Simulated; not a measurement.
# CrI₂: which moments are parallel?

CrI₂, orthorhombic, space group Cmc2₁ (No. 36). Collinear spins, PBEsol+U. Arrows show the moments; their direction in space is only a way to draw them. Other atoms are drawn small. Thin lines mark a cell that repeats in the calculation.

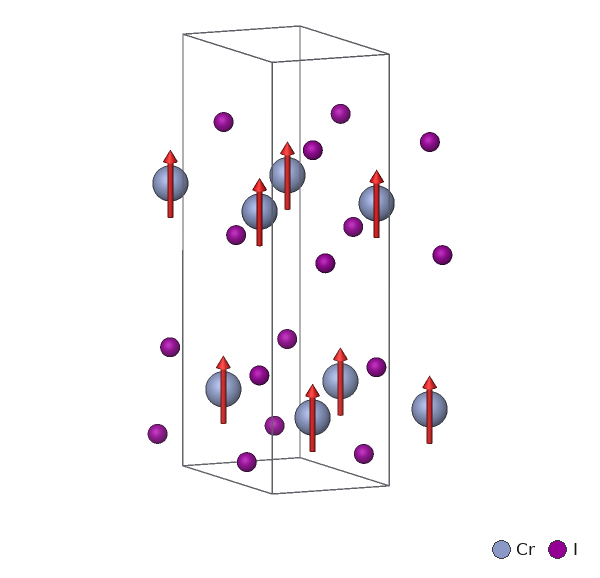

The Cr atoms carry 3.77 μB each, as the program attributes them to the atoms. All Cr moments point the same way: the order is ferromagnetic. One run doesn't tell whether another order has a lower energy.

Cost of the run (SCF, PBEsol+U, spin-polarised, CrI2, 6 atoms, k-mesh 10×10×2, cutoff 420 eV): 89 s of wall time on 4 threads of Arm Neoverse V1, shared host.
